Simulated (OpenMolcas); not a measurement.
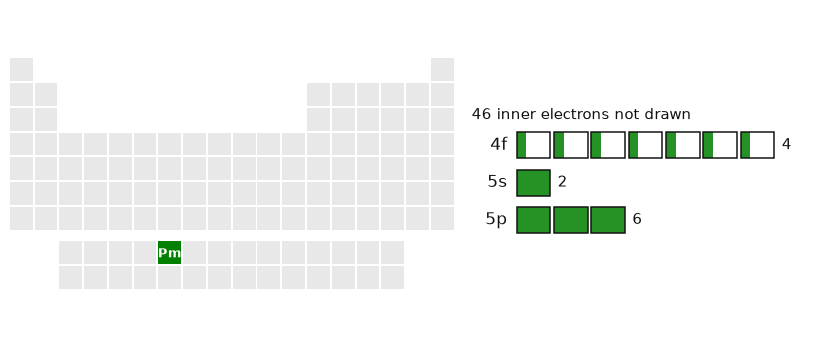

Figure 1. Left, the place of promethium in the periodic table; right, the outer shells of the leading configuration of the lowest level: a box for each of the 2l + 1 orbitals, shaded by the share of the shell that is filled, with the electron count at the right.

## Run report: Pm³⁺, multiconfigurational calculation (part 1 of 2)

- system: Pm³⁺, among 6 point charges of −1.5 e at 2.31 Å, octahedron (Oh), whose field is part of the energies.
- method: state-averaged CASSCF, active space 4 electrons in the shell 4f, basis ANO-RCC-VDZP, DKH2 scalar Hamiltonian, spin-orbit coupling by RASSI with atomic mean-field integrals (OpenMolcas)

## The input
```
&GATEWAY
Coord
1

Pm 0.0 0.0 0.0
Basis=ANO-RCC-VDZP
Group=XYZ
NoMove
AngMom=0.0 0.0 0.0
AMFI
XField
3 Angstrom 0
2.310000 0.000000 0.000000 -1.500000
0.000000 2.310000 0.000000 -1.500000
0.000000 0.000000 2.310000 -1.500000
&SEWARD
&RASSCF
FileOrb=start.orb
Symmetry=1
Spin=5
nActEl=4 0 0
Inactive=15 12
Ras2=0 7
CIRoot=35 35 1
SDav=35
CIMx=300
Iter=120 100
PrWF=0.3
OrbListing=Nothing
MaxOrb=0
>>> COPY $Project.JobIph JOB001
&RASSCF
FileOrb=start.orb
Symmetry=1
Spin=3
nActEl=4 0 0
Inactive=15 12
Ras2=0 7
CIRoot=162 162 1
SDav=210
CIMx=300
Iter=120 100
PrWF=0.3
OrbListing=Nothing
MaxOrb=0
CIOnly
>>> COPY $Project.JobIph JOB002
&RASSCF
FileOrb=start.orb
Symmetry=1
Spin=1
nActEl=4 0 0
Inactive=15 12
Ras2=0 7
CIRoot=162 162 1
SDav=196
CIMx=300
Iter=120 100
PrWF=0.3
OrbListing=Nothing
MaxOrb=0
CIOnly
>>> COPY $Project.JobIph JOB003
&RASSI
NrOfJobIphs=3 32 106 31
1 2 3 4 5 6 7 8 9 10 11 12 13 14 15 16 17 18 19 20 21 22 23 24 25 26 27
28 29 30 31 32
1 2 3 4 5 6 7 8 9 10 11 12 13 14 15 16 17 18 19 20 21 22 23 24 25 26 27
28 29 30 31 32 33 34 35 36 37 38 39 40 41 42 43 44 45 46 47 48 49 50 51
52 53 54 55 56 57 58 59 60 61 62 63 64 65 66 67 68 69 70 71 72 73 74 75
76 77 78 79 80 81 82 83 84 85 86 87 88 89 90 91 92 93 94 95 96 97 98 99
100 101 102 103 104 105 106
1 2 3 4 5 6 7 8 9 10 11 12 13 14 15 16 17 18 19 20 21 22 23 24 25 26 27
28 29 30 31
IphNames
JOB001
JOB002
JOB003
EJob
SpinOrbit
DIPRint=1.0
SOCoupling=1000.0
Subsets=2
Property=9
'ANGMOM' 1 'ANGMOM' 2 'ANGMOM' 3 'MLTPL  1' 1 'MLTPL  1' 2 'MLTPL  1' 3
'AMFI' 1 'AMFI' 2 'AMFI' 3
SOProperty=3
'ANGMOM' 1 'ANGMOM' 2 'ANGMOM' 3
```

The file start.orb holds starting orbitals from an earlier step. A driver script formed the levels outside the program, from RASSI's spin-orbit matrix and the active-space energies, averaged over the components of each term or state.

Hardware: 1 CPU thread, shared host.

Command:
```bash
OMP_NUM_THREADS=1 MOLCAS_MEM=2252 MOLCAS_PROJECT=a pymolcas a.inp > a.log  # once for each step of the input, in one work folder
```

## The program's output (extracts)
```
--- SEWARD ---
Basis set label: PM.ANO-RCC...7S6P4D2F1G.

      Electronic valence basis set:
      ------------------
      Associated Effective Charge  61.000000 au
      Associated Actual Charge     61.000000 au
      Nuclear Model: Point charge

      Shell  nPrim  nBasis  Cartesian Spherical Contaminant
         s      25       7        X
         p      22       6        X
         d      15       4                 X
         f      11       2                 X
         g       4       1                 X
                  Relativistic Douglas-Kroll-Hess integrals:
                    - DKH order of Hamiltonian: 2
                    - DKH order of Properties : 0
                  Atomic mean-field integrals
--- RASSCF ---
Wave function specifications:
      -----------------------------

      Number of closed shell electrons          54
      Number of electrons in active shells       4
      Max number of holes in RAS1 space          0
      Max nr of electrons in RAS3 space          0
      Number of inactive orbitals               27
      Number of active orbitals                  7
      Number of secondary orbitals              34
      Spin quantum number                      2.0
      State symmetry                             1
Orbital specifications:
      -----------------------

      Symmetry species                           1   2
                                                ag  au
      Frozen orbitals                            0   0
      Inactive orbitals                         15  12
      Active orbitals                            0   7
      RAS1 orbitals                              0   0
      RAS2 orbitals                              0   7
      RAS3 orbitals                              0   0
      Secondary orbitals                        21  13
      Deleted orbitals                           0   0
      Number of basis functions                 36  32
      Number of CSFs                            35
      Number of root(s) required                35
      Iter CI   SX   CI       RASSCF       Energy    max ROT     max BLB   max BLB  Level Ln srch  Step   QN
          iter iter root      energy       change     param      element    value   shift minimum  type update
 Nr of preliminary CI iterations:   1
      Total energies have been shifted. Add               -10000.00 au
        1   1    8    0   -16.87098347    0.00E+00  -9.88E-02   10  23 2 -2.89E-01*  0.19   0.00    SX    NO
        2   1    8    0   -16.99190989   -1.21E-01*  5.16E-02   13  21 1 -1.19E-01*  0.57   0.00    SX    NO
        3   1    8    0   -17.01273170   -2.08E-02*  1.64E-02   14  22 1  4.14E-02*  0.42   0.00    SX    NO
        4   1    8    0   -17.01533260   -2.60E-03* -8.46E-03   13  21 1 -1.80E-02*  0.49   0.00    SX    NO
        5   1    8    0   -17.01583669   -5.04E-04*  2.18E-03   14  22 1  7.74E-03*  0.46   0.71    QN   YES
        6   1    7    0   -17.01594154   -1.05E-04*  2.72E-04   10  20 2  8.88E-04*  0.47   1.03    QN   YES
        7   1    6    0   -17.01594293   -1.39E-06*  1.49E-04   10  20 2  3.03E-04*  0.47   1.55    LS   YES
        8   1    6    0   -17.01594313   -2.00E-07* -6.22E-05   11  19 1 -1.48E-04*  0.47   1.00    QN   YES
        9   1    5    0   -17.01594317   -4.63E-08*  2.06E-05   12  16 2  3.06E-05   0.47   1.12    QN   YES
       10   1    5    0   -17.01594318   -3.31E-09  -7.00E-06   12  16 2  9.84E-06   0.47   1.15    QN   YES
      Convergence after 10 iterations
       11   1    5    0   -17.01594318   -3.98E-10  -7.00E-06   12  25 2 -3.07E-06   0.47   1.15    QN   YES
      Natural orbitals and occupation numbers for root  1
      sym 2:   0.493545   0.800928   0.572812   0.493545   0.572812   0.572812   0.493545
      Natural orbitals and occupation numbers for root  2
      sym 2:   0.495566   0.759823   0.397314   0.478571   0.746871   0.507351   0.614503
      Natural orbitals and occupation numbers for root  3
      sym 2:   0.320333   0.776719   0.796259   0.629011   0.499370   0.514859   0.463450
::    RASSCF root number  1 Total energy: -10017.08599943
::    RASSCF root number  2 Total energy: -10017.08578993
::    RASSCF root number  3 Total energy: -10017.08578993
::    RASSCF root number  4 Total energy: -10017.08578993
::    RASSCF root number  5 Total energy: -10017.08563802
::    RASSCF root number  6 Total energy: -10017.08563802
::    RASSCF root number  7 Total energy: -10017.08563802
::    RASSCF root number  8 Total energy: -10017.08438857
::    RASSCF root number  9 Total energy: -10017.08438857
::    RASSCF root number 10 Total energy: -10017.08438144
::    RASSCF root number 11 Total energy: -10017.08438144
::    RASSCF root number 12 Total energy: -10017.08438144
::    RASSCF root number 13 Total energy: -10017.08436819
::    RASSCF root number 14 Total energy: -10017.01731872
::    RASSCF root number 15 Total energy: -10017.01627729
::    RASSCF root number 16 Total energy: -10017.01627729
::    RASSCF root number 17 Total energy: -10017.01627729
::    RASSCF root number 18 Total energy: -10017.01606806
::    RASSCF root number 19 Total energy: -10017.01514940
::    RASSCF root number 20 Total energy: -10017.01514940
::    RASSCF root number 21 Total energy: -10017.01514940
::    RASSCF root number 22 Total energy: -10016.97814693
::    RASSCF root number 23 Total energy: -10016.97725107
::    RASSCF root number 24 Total energy: -10016.97725107
::    RASSCF root number 25 Total energy: -10016.97725107
::    RASSCF root number 26 Total energy: -10016.97653459
::    RASSCF root number 27 Total energy: -10016.97653459
::    RASSCF root number 28 Total energy: -10016.97485099
::    RASSCF root number 29 Total energy: -10016.97485099
::    RASSCF root number 30 Total energy: -10016.97485099
--- RASSCF ---
Wave function specifications:
      -----------------------------

      Number of closed shell electrons          54
      Number of electrons in active shells       4
      Max number of holes in RAS1 space          0
      Max nr of electrons in RAS3 space          0
      Number of inactive orbitals               27
      Number of active orbitals                  7
      Number of secondary orbitals              34
      Spin quantum number                      1.0
      State symmetry                             1
Orbital specifications:
      -----------------------

      Symmetry species                           1   2
                                                ag  au
      Frozen orbitals                            0   0
      Inactive orbitals                         15  12
      Active orbitals                            0   7
      RAS1 orbitals                              0   0
      RAS2 orbitals                              0   7
      RAS3 orbitals                              0   0
      Secondary orbitals                        21  13
      Deleted orbitals                           0   0
      Number of basis functions                 36  32
      Number of CSFs                           210
      Number of root(s) required               162
      Iter CI   SX   CI       RASSCF       Energy    max ROT     max BLB   max BLB  Level Ln srch  Step   QN
          iter iter root      energy       change     param      element    value   shift minimum  type update
 Nr of preliminary CI iterations:   1
        1   1    0    0-10016.92183002    0.00E+00   0.00E+00   14  27 2 -7.90E-03*  0.00   0.00    SX    NO
      Natural orbitals and occupation numbers for root  1
      sym 2:   0.530353   0.595530   0.570848   0.547646   0.550970   0.603196   0.601456
      Natural orbitals and occupation numbers for root  2
      sym 2:   0.546189   0.595533   0.605307   0.529422   0.604025   0.569911   0.549613
      Natural orbitals and occupation numbers for root  3
      sym 2:   0.545922   0.595533   0.605875   0.549092   0.569665   0.604736   0.529177
::    RASSCF root number  1 Total energy: -10017.00285243
::    RASSCF root number  2 Total energy: -10017.00285243
::    RASSCF root number  3 Total energy: -10017.00285243
::    RASSCF root number  4 Total energy: -10017.00280712
::    RASSCF root number  5 Total energy: -10017.00280712
::    RASSCF root number  6 Total energy: -10017.00280712
::    RASSCF root number  7 Total energy: -10017.00261013
::    RASSCF root number  8 Total energy: -10017.00250165
::    RASSCF root number  9 Total energy: -10017.00250165
::    RASSCF root number 10 Total energy: -10017.00250165
::    RASSCF root number 11 Total energy: -10017.00245927
::    RASSCF root number 12 Total energy: -10017.00245927
::    RASSCF root number 13 Total energy: -10017.00241890
::    RASSCF root number 14 Total energy: -10017.00241890
::    RASSCF root number 15 Total energy: -10017.00241890
::    RASSCF root number 16 Total energy: -10016.98082940
::    RASSCF root number 17 Total energy: -10016.98082940
::    RASSCF root number 18 Total energy: -10016.98082940
::    RASSCF root number 19 Total energy: -10016.98060923
::    RASSCF root number 20 Total energy: -10016.98060923
::    RASSCF root number 21 Total energy: -10016.97903869
::    RASSCF root number 22 Total energy: -10016.97903869
::    RASSCF root number 23 Total energy: -10016.97903869
::    RASSCF root number 24 Total energy: -10016.97849956
::    RASSCF root number 25 Total energy: -10016.97849956
::    RASSCF root number 26 Total energy: -10016.97849956
::    RASSCF root number 27 Total energy: -10016.97191489
::    RASSCF root number 28 Total energy: -10016.97191489
::    RASSCF root number 29 Total energy: -10016.97191489
::    RASSCF root number 30 Total energy: -10016.97176557
--- RASSCF ---
Wave function specifications:
      -----------------------------

      Number of closed shell electrons          54
      Number of electrons in active shells       4
      Max number of holes in RAS1 space          0
      Max nr of electrons in RAS3 space          0
      Number of inactive orbitals               27
      Number of active orbitals                  7
      Number of secondary orbitals              34
      Spin quantum number                      0.0
      State symmetry                             1
Orbital specifications:
      -----------------------

      Symmetry species                           1   2
                                                ag  au
      Frozen orbitals                            0   0
      Inactive orbitals                         15  12
      Active orbitals                            0   7
      RAS1 orbitals                              0   0
      RAS2 orbitals                              0   7
      RAS3 orbitals                              0   0
      Secondary orbitals                        21  13
      Deleted orbitals                           0   0
      Number of basis functions                 36  32
      Number of CSFs                           196
      Number of root(s) required               162
      Iter CI   SX   CI       RASSCF       Energy    max ROT     max BLB   max BLB  Level Ln srch  Step   QN
          iter iter root      energy       change     param      element    value   shift minimum  type update
 Nr of preliminary CI iterations:   1
        1   1    0    0-10016.85202646    0.00E+00   0.00E+00   18  31 2 -1.33E-02*  0.00   0.00    SX    NO
      Natural orbitals and occupation numbers for root  1
      sym 2:   0.373236   0.334704   0.736325   0.656882   0.690729   0.893410   0.314714
      Natural orbitals and occupation numbers for root  2
      sym 2:   0.508587   0.334704   0.825382   0.254200   0.861088   0.639038   0.576999
      Natural orbitals and occupation numbers for root  3
      sym 2:   0.314710   0.227278   0.848270   0.582597   0.707836   0.827755   0.491553
::    RASSCF root number  1 Total energy: -10016.95234597
::    RASSCF root number  2 Total energy: -10016.95234597
::    RASSCF root number  3 Total energy: -10016.95232255
::    RASSCF root number  4 Total energy: -10016.95232255
::    RASSCF root number  5 Total energy: -10016.95232255
::    RASSCF root number  6 Total energy: -10016.95232066
::    RASSCF root number  7 Total energy: -10016.95232066
::    RASSCF root number  8 Total energy: -10016.95232066
::    RASSCF root number  9 Total energy: -10016.95209674
::    RASSCF root number 10 Total energy: -10016.95209674
::    RASSCF root number 11 Total energy: -10016.95207955
::    RASSCF root number 12 Total energy: -10016.95207955
::    RASSCF root number 13 Total energy: -10016.95207955
::    RASSCF root number 14 Total energy: -10016.95207387
::    RASSCF root number 15 Total energy: -10016.95200882
::    RASSCF root number 16 Total energy: -10016.95200882
::    RASSCF root number 17 Total energy: -10016.95200882
::    RASSCF root number 18 Total energy: -10016.93747553
::    RASSCF root number 19 Total energy: -10016.93747553
::    RASSCF root number 20 Total energy: -10016.93699693
::    RASSCF root number 21 Total energy: -10016.93699693
::    RASSCF root number 22 Total energy: -10016.93699693
::    RASSCF root number 23 Total energy: -10016.92764027
::    RASSCF root number 24 Total energy: -10016.92764027
::    RASSCF root number 25 Total energy: -10016.92764027
::    RASSCF root number 26 Total energy: -10016.92524147
::    RASSCF root number 27 Total energy: -10016.92524147
::    RASSCF root number 28 Total energy: -10016.92438020
::    RASSCF root number 29 Total energy: -10016.92438020
::    RASSCF root number 30 Total energy: -10016.92438020
```

(Continued in part 2.) Outcome of the run: converged.

Cost: the OpenMolcas run behind this took 74 s of wall time on one thread (processor not recorded).
